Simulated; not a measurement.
# Si (Imma): projected density of states in Python

Aim: a projected density of states, for Si (Imma), run from a script.

All numbers are computed with the Python package of the program. Level of theory: DFT PBE, plane waves, PAW.

## Step 1: Starting point

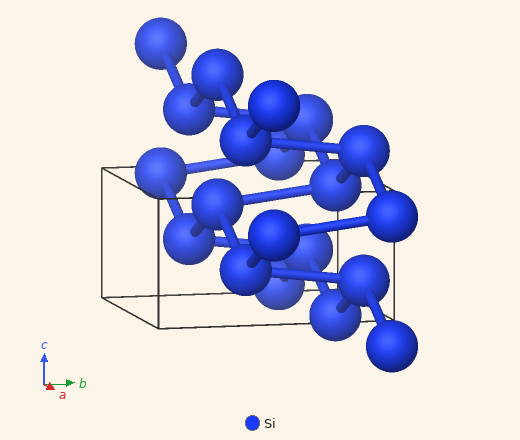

The structure that the script starts from, seen slightly off an axis (silicon blue). 2×1×2 cells are drawn. The cell is the conventional one. Atoms on cell faces are repeated.

No structure file is read: the coordinates are typed or built in the script.

## Step 2: The code

run_pdos.py

```python
# -*- coding: utf-8 -*-
'''Projected density of states of Si.'''

import sys

import dft as az
import matplotlib.pyplot as plt
import numpy as np
from pymatgen.core import Lattice, Structure
from pymatgen.io.ase import AseAtomsAdaptor


def main():
    pmg_structure = Structure(
        Lattice([[-2.251, 2.3685, 1.275], [2.251, -2.3685, 1.275], [2.251, 2.3685, -1.275]]),
        ['Si', 'Si'],
        [
            [0.807, 0.057, 0.75],
            [0.193, 0.943, 0.25],
        ],
    )
    si = az.Crystal.from_ase(AseAtomsAdaptor.get_atoms(pmg_structure))

    calc = (
        si.calculation()
        .functional('PBE')
        .kpoints(length=32)
        .occupations('fermi_dirac')
        .scf(extra_bands=10)
        .density_of_states(projected=True, method='smearing', broadening_width=0.15, energy_step=0.1)
    )
    try:
        res = calc.run(threads=1)
    except az.NonConvergedError as error:
        sys.exit(f'no convergence: {error}')
    except az.RefusalError as error:
        sys.exit(f'input refused: {error}')
    summary = res.report

    dos = res.density_of_states()
    energy = np.asarray(dos.energies_ev) - dos.fermi_ev
    curves = {}
    for site in res.projected_density_of_states().sites:
        for shell in site.shells:
            weight = sum(np.sum(curve.g_bin_mean_per_ev, axis=0) for curve in shell.curves)
            name = f'{site.species} {shell.label}'
            curves[name] = curves.get(name, 0) + weight

    window = (energy > -6) & (energy < 6)
    fig, ax = plt.subplots(figsize=(5.5, 3.5))
    for name, g in curves.items():
        if g[window].max() > 0.05:
            ax.plot(energy[window], g[window], label=name, lw=1)
            print(f'{name:8s} peak {g[window].max():7.3f} states/eV at {energy[window][g[window].argmax()]:6.2f} eV')
    ax.set(xlabel='E - E_F (eV)', ylabel='states/eV')
    ax.legend(fontsize=7)
    fig.tight_layout()
    fig.savefig('pdos.png', dpi=100)


if __name__ == '__main__':
    main()
```

## Step 3: The input behind the calls

The package turns the script's settings into the engine's input:

```yaml
crystal:
  lattice:
    - [-2.251, 2.3685, 1.275]
    - [2.251, -2.3685, 1.275]
    - [2.251, 2.3685, -1.275]
  atoms:
    - { symbol: Si, position: [0.8070000000000002, 0.05700000000000006, 0.7500000000000001] }
    - { symbol: Si, position: [0.193, 0.943, 0.25000000000000006] }
kpoints:
  mp_grid:
    grid: [14, 14, 10]
hamiltonian:
  xc: pbe
scf:
  n_extra_bands: 10
  occupations:
    method: fermi_dirac
output:
  dos:
    de: 0.1
    method:
      smearing:
        sigma: 0.15
    projected: true
```

## Step 4: Running it

Command:

```sh
python run_pdos.py
```

The log of the run:

```text
DeckWarning: basis.ecutwfc = 420 eV, auto-derived from the records' recommended cutoffs: set by Si (normal level)
DeckWarning: crystal.symmetry: narrowed to the stabiliser of the k-point mesh — unitary ops 8 → 2; excluded 6 operations that carry a point of the 14×14×10 mesh (shift [0, 0, 0]) off the mesh (the run samples exactly the mesh kpoints.mp_grid names, as under crystal.symmetry.detect: false, and its converged state has the mesh's symmetry, not the crystal's; ε∞, the Born charges and the force constants of a linear response (`dielectric:` by the response, `phonons.method: dfpt`) are averaged over those of the crystal's operations that the state keeps within a tolerance, where `mesh_tensors`, `unaveraged_element` or `gamma_mean_max_change_ev_ang2` stands beside them; a row that [...]
Si 3S    peak   0.211 states/eV at  -5.17 eV
Si 3P    peak   0.842 states/eV at  -2.47 eV
```

(Warnings from the package without file and line, shortened.)

Wall time 26 s (1 thread of Arm Neoverse V1, shared host); peak memory 0.71 GiB.

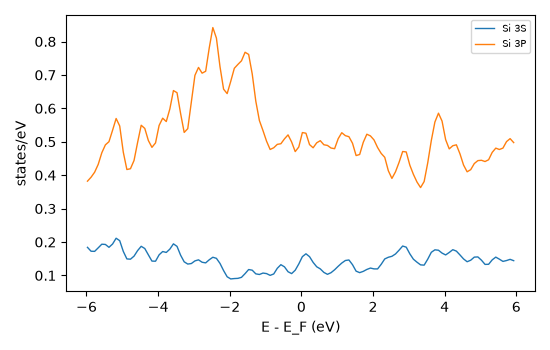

pdos.png, as the script drew it.

## Step 5: What the engine kept of the run

From the engine's report, whether the script printed it or not:

```
                                                                  item        value
                                                     SCF cycles in all            6
                                                       k-points solved          984
                                                           plane waves          521
                                                                 bands           14
                                                     valence electrons            8
                                                      free energy (eV)  -1270.89463
                                                      Fermi level (eV)       11.297
lowest empty less highest filled level on the mesh, by band count (eV)       -7.595
```

## Step 6: Density of states

From dos.tsv among the run's results, states per cell in windows of 2 eV from the Fermi level (on a coarse mesh the curve is spiky, and it ends where the bands solved end):

```
from  to  states
 -10  -8    1.01
  -8  -6    1.11
  -6  -4    1.33
  -4  -2    1.66
  -2   0    1.45
   0   2    1.46
   2   4    1.74
   4   6    1.89
   6   8    2.11
```

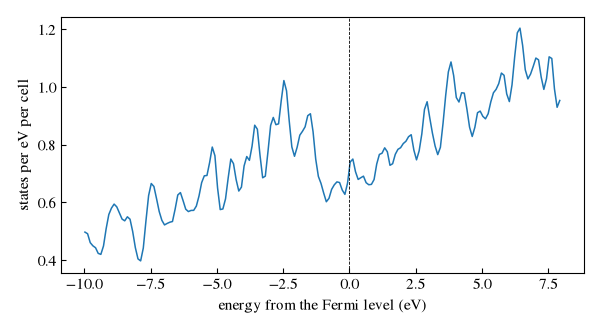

Density of states.

## Step 7: Results

| quantity | value |
| --- | --- |
| free energy | -1270.8946 eV (-635.4473 eV/atom) |
| gap on the mesh | none |

**Reading.** The mesh shows no gap. Peaks are the largest values inside the energy window taken; deeper bands lie outside it. This isn't the structure that Si takes at ambient conditions. Curves are summed over the cell's atoms. Only shells that the potentials hold have channels, so projections don't add up to the total, least of all where a shell is missing (p of most metals); heights and places of peaks move with the mesh. The density of states is complete only as far up as bands were computed.
